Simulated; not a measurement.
# Where Ga_C puts its levels in the gap of C (Fd-3m)

Wanted: the transition levels of a substitutional impurity in C (Fd-3m), from a cell of 128 host atoms with 1 C taken out and 1 Ga put in.

Calculated with an electronic-structure code; place-levels on HSE06 runs: charge-transition levels and formation energies with image-charge correction and potential alignment at the atomic sites; PAW set soft_1.

**Measured values to reproduce.**

“Enhanced Electron Emission Performance and Air‐Surface Stability in ScO‐Terminated Diamond for Thermionic Energy Converters” (2024, pmc:11600692) quotes from earlier work for C, diamond (bulk crystal): band gap (experimental band gap used as input) 5.47 eV [Literature experimental gap used as input, no source or temperature given; indirect gap …].

In doubt: a hybrid run on one k-point (in some of the runs), which bears on gaps, levels and energies.

### 1. Starting point

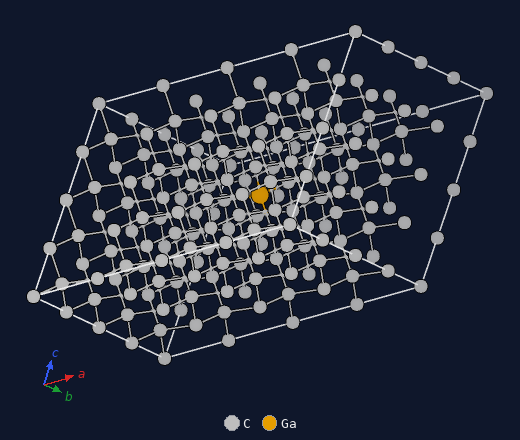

Start, viewed from a free direction; carbon light grey, gallium orange. Bonds to atoms that aren't drawn are left out. Some periodic images of atoms are drawn too.

The cell holds 128 atoms: 127 C and 1 Ga. Its edges and angles: a = 10.052 Å, b = 10.052 Å, c = 10.052 Å, α = 60.0°, β = 60.0°, γ = 60.0°. It derives from C (space group Fd-3m). Nearest the centre at fractional (0.500, 0.500, 0.500): Ga85 at 0.00 Å, C86 at 1.54 Å, C54 at 1.54 Å, C78 at 1.54 Å, C84 at 1.54 Å, C53 at 2.51 Å, C55 at 2.51 Å, C83 at 2.51 Å.

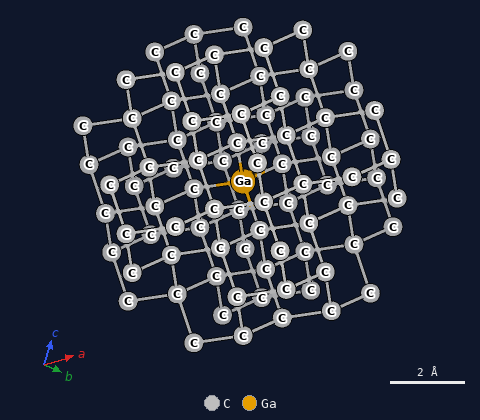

The atoms within 5 Å of the centre.

Screening for the image-charge correction: ε∞ = 5.87, ε0 = 5.87, from a response run on this crystal (DFPT, PBEsol) at that run's own cell.

The cell's shortest repeat is 10.1 Å.

### 2. What was run first

A transition level is the Fermi level at which two charge states cost the same, so each charge needs its own total energy, at its own relaxed structure.

Each atom starts 0.05 Å or so off its site in a random direction: a symmetric start keeps its symmetry, and would miss off-centre moves and Jahn–Teller distortions. Forces are taken at one point at (¼, ¼, ¼). The cell holds 2 electrons more than the neutral one, with a uniform background that keeps it neutral on the whole. The electron count is odd, so at least one spin is unpaired; this run locks the moment at 1 μB.

One state's input; the others differ in charge, spin, start and seed, and in occupations where the table says so.

Contents of qm2_M1.relax/input.yaml:

```yaml
crystal:
  lattice:
    - [0.0, 1.77688093, 1.77688093]
    - [1.77688093, 0.0, 1.77688093]
    - [1.77688093, 1.77688093, 0.0]
  atoms:
    - { symbol: C, position: [0.0, 0.0, 0.0] }
    - { symbol: C, position: [0.25, 0.25, 0.25] }
  supercell: [4, 4, 4]
  defects: [{ substitution: { at: 84, symbol: Ga } }]
total_charge: -2
basis:
  ecutwfc: 420
  xc_grid: 2
hamiltonian:
  xc: pbesol
  pseudopotentials: { kind: paw, paw: { folder: soft_1 }, xc_functional: pbe }
kpoints:
  mp_grid: { grid: [1, 1, 1], shift: [0.25, 0.25, 0.25] }
magnetization:
  spin_polarized: true
  initial_magnetization: 1
  spin_locking: { lock_magnetization: hard }
scf:
  occupations: { method: fixed }
  max_iter: 80
output:
  forces: true
  charged_corrections:
    epsilon: 5.87
    static_epsilon: 5.87
    defect_position: [0.5, 0.5, 0.5]
relax:
  f_tol: 0.02
  max_steps: 60
  random_displacement: { amplitude: 0.05, seed: 3441 }
checkpoint:
  write: "../qm2_M1.relax.run"
  compress: false
  write_wavefunctions: true
  write_every: 100000
```

On the command line:

```console
$ dft run input.yaml --threads 8 --pin off --max-ram 18841MiB --backend cpu --events-out ev --progress --plain --runs-dir out
```

Exact exchange opens the gap and lessens the self-interaction that spreads bound carriers; this run is a single point that starts from the saved hybrid relaxation.

The run of this state that the levels use, under HSE06:

Contents of qm2_M1.hybq/input.yaml:

```yaml
crystal:
  checkpoint: "../qm2_M1.hrelax.run"
  host: checkpoint
total_charge: -2
basis:
  ecutwfc: 420
  xc_grid: 2
hamiltonian:
  xc: hse06
  pseudopotentials: { kind: paw, paw: { folder: soft_1 } }
kpoints:
  mp_grid: { grid: [1, 1, 1], shift: [0.25, 0.25, 0.25] }
magnetization:
  spin_polarized: true
  initial_magnetization: 1
  spin_locking: { lock_magnetization: hard }
scf:
  occupations: { method: fermi_dirac, width: 0.01 }
  max_iter: 80
output:
  forces: true
  charged_corrections:
    epsilon: 5.87
    static_epsilon: 5.87
    defect_position: [0.5, 0.5, 0.5]
  eigenvalues: true
  eigenstates: { localisation: true }
  populations: true
  efg: {}
  write_density: true
  write_potential: true
  volumetric_format: npy
checkpoint:
  read: "../qm2_M1.hrelax.run"
  write: "../qm2_M1.hybq.run"
  compress: false
  write_wavefunctions: false
  write_every: 100000
```

Relaxations under PBEsol at one point at (¼, ¼, ¼); times on 8 threads of Arm Neoverse V2, shared host:

```
charge  moment (μB)  occupations        outcome  steps  largest displacement against the far atoms (Å)     time
    −2            1        fixed      converged      7                                            0.24  1.7 min
    −1            0        fixed      converged      6                                            0.24     42 s
     0            1        fixed      converged     12                                            0.26    3 min
    +1            0        fixed  not converged      -                                               -     33 s
    +1            0  fermi-dirac      converged     13                                            0.27  1.7 min
```

Relaxations under HSE06 at one point at (¼, ¼, ¼); times on 8 threads of Arm Neoverse V2, shared host:

```
charge  moment (μB)  occupations    outcome  steps  largest displacement against the far atoms (Å)     time
    −2            1        fixed  converged      2                                            0.24   12 min
    −1            0        fixed  converged      2                                            0.24  5.1 min
     0            1        fixed  converged      4                                            0.27   20 min
    +1            0  fermi-dirac  converged      5                                            0.28   11 min
```

Single points under HSE06 at one point at (¼, ¼, ¼); times on 8 threads of Arm Neoverse V2, shared host:

```
charge  moment (μB)  occupations    outcome     time
    −2            1  fermi-dirac  converged    6 min
    −1            0  fermi-dirac  converged  2.5 min
     0            1  fermi-dirac  converged  6.2 min
    +1            0  fermi-dirac  converged    2 min
```

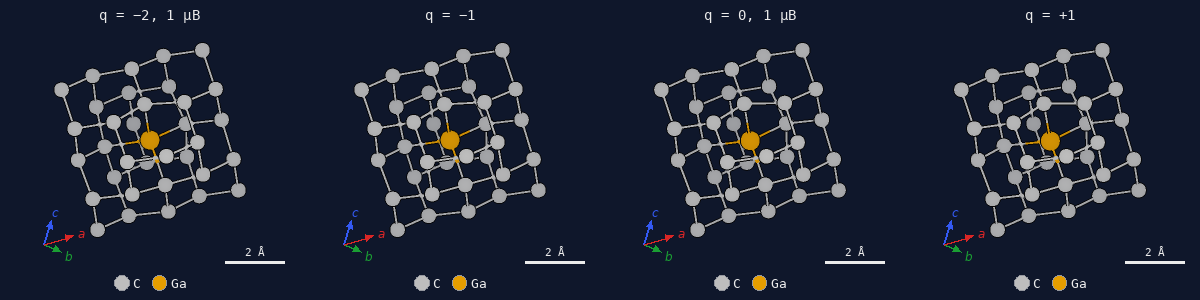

The structures near the centre after relaxation with HSE06, by charge.

Distances (Å) from Ga85 to the nearest atoms after relaxation with HSE06:

```
charge  moment (μB)      1.      2.      3.      4.      5.      6.
    −2            1  C 1.78  C 1.78  C 1.78  C 1.78  C 2.56  C 2.56
    −1            0  C 1.78  C 1.78  C 1.78  C 1.78  C 2.56  C 2.56
     0            1  C 1.77  C 1.77  C 1.77  C 1.85  C 2.52  C 2.52
    +1            0  C 1.76  C 1.77  C 1.78  C 1.88  C 2.50  C 2.50
```

### 3. place-levels, HSE06

A charged cell interacts with its images and the background, and its potential has another zero than the host's. place-levels removes the first by a point-charge model, screened by the static dielectric constant since the ions have relaxed around the charge, and the second by comparing potentials at atoms far from the defect.

The host is a run of the defect-free crystal in the same cutoffs, grids and k-points, so that basis and sampling errors cancel in part in the differences. The host is run in a cell of 2 atoms on a matching mesh. Its band edges are searched through the zone by a band path, so the gap is smaller than, or equal to, that on the mesh. Chemical potentials are energies per atom of C (diamond) and Ga (alpha-Ga (Cmce)), run with the same functional and cutoff. Carbon is taken as diamond, which semilocal functionals can put about 0.1 eV an atom over graphite.

Contents of levels.hybq.yaml:

```yaml
host:
  run: host.hybq.run
states: [qm2_M1.hybq.run, qm1.hybq.run, q0_M1.hybq.run, qp1.hybq.run]
geometry_from:
  qm2_M1.hybq.run: qm2_M1.hrelax.run
  qm1.hybq.run: qm1.hrelax.run
  q0_M1.hybq.run: q0_M1.hrelax.run
  qp1.hybq.run: qp1.hrelax.run
  host.hybq.run: host.hrelax.run
chemical_potentials:
  C:
    energy: -250.883537
    dataset: "<sha256 of the dataset>"
  Ga:
    energy: -3783.450871
    dataset: <sha256 of the dataset>
```

On the command line:

```console
$ dft place-levels levels.hybq.yaml -- --threads 8 --pin off --max-ram 18841MiB
```

Numbers of over 12 decimals in the logs are rounded to 6 here.

The log of the run:

```text
[... repeated set-up lines and file paths are left out, and long positions are rounded to six places ...]
(+1/0) 0.182 eV above the valence edge, 5.104 eV under the conduction edge
(0/-1) 1.277 eV above the valence edge, 4.009 eV under the conduction edge
(-1/-2) 5.337 eV above the valence edge (+6.447 eV without the band-filling correction), in the conduction band
formation energy of charge +1: +8.946 eV with the Fermi level at the valence edge
formation energy of charge 0: +9.128 eV with the Fermi level at the valence edge
formation energy of charge -1: +10.405 eV with the Fermi level at the valence edge
formation energy of charge -2: +15.742 eV with the Fermi level at the valence edge
  edges by hse06, gap 5.286 eV; the host is sampled to repeats of 10.05 Å
  the defect's cells are sampled to repeats of 10.05 Å, like sampling
  charge +1: -35645.6327 eV with its correction of +0.454 eV, at epsilon 5.87, aligned at sites: +0.0583 eV, mean over 41 atomic sites at or beyond 5.03 Å from the defect at [0.5000, 0.5000, 0.5000], with -0.000002 for the charge's moments and without [...]
  charge 0: +0.000 eV for its dipole among its images, +0.000 omitted
  charge -1: -35618.2362 eV with its correction of +0.199 eV, at epsilon 5.87, aligned at sites: +0.1967 eV, mean over 41 atomic sites at or beyond 5.03 Å from the defect at [0.5000, 0.5000, 0.5000], with +0.000000 for the charge's moments and without [...]
  charge -2: -35598.8208 eV with its correction of +0.908 eV, at epsilon 5.87, aligned at sites: +0.3372 eV, mean over 41 atomic sites at or beyond 5.03 Å from the defect at [0.5000, 0.5000, 0.5000], with +0.000000 for the charge's moments and without [...]
  of the host: (host) hybrid's levels can ripple along a path where its exchange mesh is coarse, and an extremum then takes the crest, of which none of its warnings tells: converge the edges in the exchange mesh (kpoints.mp_grid)
  of states[3] (qp1.hybq.run): how wide its charge is, is not read beside other atoms or cores, and a band state would take no correction. [...]
  of states[2] (q0_M1.hybq.run): gap_may_close_across_zone; stability_check_not_made; of the run under geometry_from: gap_may_close_across_zone; of the run under geometry_from: stability_check_not_made
  of states[1] (qm1.hybq.run): how wide its charge is, is not read beside other atoms or cores, and a band state would take no correction. [...]
  of states[0] (qm2_M1.hybq.run): how wide its charge is, is not read beside other atoms or cores, and a band state would take no correction. [...]
```

The job ended after 0.24 s (8 threads of Arm Neoverse V2, shared host).

Levels between the charges placed, in eV above the valence top:

```
       gap (eV)  (+1/0)  (0/−1)  (−1/−2)
HSE06      5.29    0.18    1.28     5.34
```

Corrections by state:

```
charge  moment (μB)  image terms and alignment (eV)  band filling (eV)  ε used  over the lowest of its charge, as the program ranks them, band filling apart (eV)
    +1          0.0                           0.454                  -    5.87                                                                              0.000
     0          1.0                           0.000                  -       -                                                                              0.000
    −1          0.0                           0.199                  -    5.87                                                                              0.000
    −2          1.0                           0.908             -1.110    5.87                                                                              0.000
```

From the program's caveats on the states, each cut to its opening words:

- charge +1, −1, −2 (1 μB): how wide its charge is, is not read beside other atoms or cores, and a band state would take no correction
- charge +1, 0 (1 μB), −2 (1 μB): flagged: gap may close across zone
- charge 0 (1 μB), −2 (1 μB): flagged: stability check not made
- charge −1: its alignment with the host at atomic sites is doubtful: the mean over the far sites moves by +0.0516 eV from their farther parts to their nearer, more than [...]
- charge −2 (1 μB): a band-filling correction moves a carrier to the host's band edge, which changes its energy by -1.110 eV

Chemical potentials of the elements' reference phases, run alike. Formation energy by charge state (elemental references; gap 5.29 eV):

```
charge  at valence top (eV)  at conduction bottom (eV)  correction included (eV)
    +1                 8.95                      14.23                      0.45
     0                 9.13                       9.13                      0.00
    −1                10.41                       5.12                      0.20
    −2                15.74                       5.17                     -0.20
```

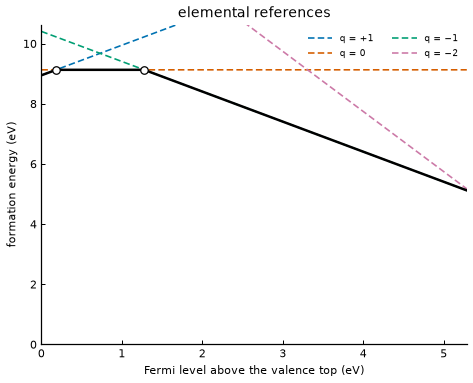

Formation energy against Fermi level; the thick line follows the lowest charge state and circles mark the transition levels.

The lowest state changes at 0.18 eV (+1/0) and 1.28 eV (0/−1) above the valence top.

### 4. Outcome

| Item | Value |
| --- | --- |
| gap of the host | 5.29 eV (HSE06) |
| level (plus 1/0) | 0.18 eV above the valence top |
| level (0/minus 1) | 1.28 eV above the valence top |
| level (minus 1/minus 2) | 5.34 eV above the valence top, past the conduction bottom (6.45 eV above the valence top without the band-filling term) |
| lowest of the charges placed, just above the valence top (0.02 eV) | +1 |
| lowest of the charges placed, just below the conduction bottom (0.02 eV) | −1 |
| lowest formation energy at mid-gap of the charges run, elemental references | 7.76 eV |

Of the charges placed (−2, −1, 0 and +1), the lowest changes at 0.18 eV (+1/0) and 1.28 eV (0/−1) above the valence top, in a gap of 5.29 eV. (+1/0) lies nearer to a band edge than the share of the finite-size correction in it (0.45 eV), and that correction holds for a localised charge alone. Charges above +1 were not placed, so these runs say nothing of levels that involve them. States placed: +1 at 0 μB; 0 at 1 μB; −1 at 0 μB; −2 at 1 μB. Other spin states or structures, where not listed, weren't placed. The program finds carriers beyond a band edge of the host and adds a band-filling term at charge −2 (-1.11 eV); steps to such a charge show no bound level, and a defect level inside a band would be read the same way. Ga is taken at its element; compounds, which aren't counted here, bound the chemical potentials and would shift these formation energies. At these k-points the host's energy lies 0.034 eV an atom over its dense-mesh value, so formation energies, which change the electron count of bands, can be off by tenths of an eV. Charge +1 ran without spin polarisation alone, with filled and empty levels under 1 eV apart; a triplet, if lower, would move its levels. The program doubts the alignment of potentials for at least one state, a sign that the cell is small. Limits: one k-point off the zone centre stands for the whole zone.

Calculation against experiment:

| quantity | measured | HSE06 |
| --- | --- | --- |
| band gap (least gap of the host) (eV) | 5.47 | 5.29 (-0.18 eV) |

Measured values from pmc:11600692 (2024).

**Verdict.** The band gap is off by -0.18 eV. Zero-point and thermal motion shift the measured gap.

[Logs are printed without paths, hosts, clocks, repeated set-up lines and the standing remarks that a program may print on its own settings, such as how far it seeks lower states.]

[Hosts, paths, dates, database ids (printed as entryN), source tags and the programs' standing remarks are cut or masked in the printed files.]

[Where a table of states has a column of steps, it counts the stored structures, which are thinned; the runs took as many ionic steps or more.]

[A defect's name tells the site on which it was built; relaxed atoms can leave that site.]

[For some hosts the program warned that the k-mesh of the response run may be too coarse for force constants and the static dielectric constant; such warnings are not shown here.]
